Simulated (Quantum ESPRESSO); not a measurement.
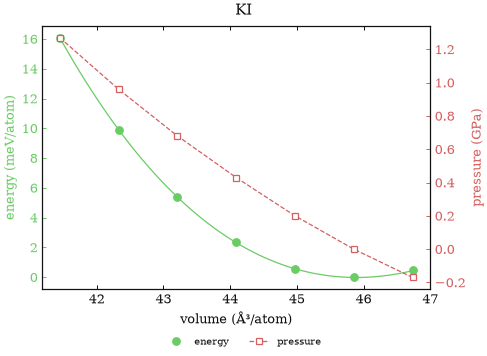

Figure. Energy and pressure against volume for KI, space group Fm-3m (No. 225).

A third-order Birch–Murnaghan fit gives V0 = 45.89 Å³/atom, B0 = 9.8 GPa and B′ = 4.9. The energy is 16.04 meV/atom at volume 41.45 Å³/atom and 0.46 meV/atom at 46.74 Å³/atom; the lowest computed point is at volume 45.85 Å³/atom (0.00 meV/atom), in a single well. The pressure falls from 1.27 GPa at volume 41.45 Å³/atom to −0.17 GPa at 46.74 Å³/atom, and changes sign near 45.85 Å³/atom.

Method: plane-wave DFT, no spin polarisation; energies at scaled volumes of the given cell, shape and fractions fixed, counted from the fit's minimum, third-order Birch-Murnaghan fit (Quantum ESPRESSO 7.5). Level: AM05.

- k mesh: 7×7×7
- occupations: Fermi–Dirac
- smearing width: 0.05 eV
- potentials: PseudoDojo 0.4.1 SR PBE standard
- wave cutoff: 1007 eV
- density cutoff: 4027 eV

Cell as given: a = 4.996 Å, b = 4.996 Å, c = 4.996 Å, α = 60.00°, β = 60.00°, γ = 60.00°; 2 atoms.

Keep in mind: potentials made for another functional.

Input file:
```
&CONTROL
  calculation = 'scf'
  prefix = 'pwscf'
  outdir = './tmp'
  pseudo_dir = './pseudo'
  tprnfor = .true.
  tstress = .true.
  disk_io = 'nowf'
/
&SYSTEM
  ibrav = 0
  nat = 2
  ntyp = 2
  ecutwfc = 74
  nbnd = 14
  input_dft = 'XC-000I-000I-120L-135L-000I-000I'
  occupations = 'smearing'
  smearing = 'fd'
  degauss = 0.00367493
/
&ELECTRONS
  conv_thr = 4d-10
  electron_maxstep = 120
  mixing_beta = 0.5
/
ATOMIC_SPECIES
I    126.9045 I.upf
K     39.0983 K.upf
CELL_PARAMETERS angstrom
   0.0000000000    3.5327750000    3.5327750000
   3.5327750000    0.0000000000    3.5327750000
   3.5327750000    3.5327750000    0.0000000000
ATOMIC_POSITIONS crystal
I      0.5000000000    0.5000000000    0.5000000000
K      0.0000000000    0.0000000000    0.0000000000
K_POINTS automatic
7 7 7 0 0 0
```

Run as:
```bash
OMP_NUM_THREADS=1 pw.x -in pw.in > pw.out
```

Run time: the AM05 equation of state behind this (2 atoms in its input) needed 4.9 min of wall time on one thread of Arm Neoverse V1. The host was shared, so the time is rough.
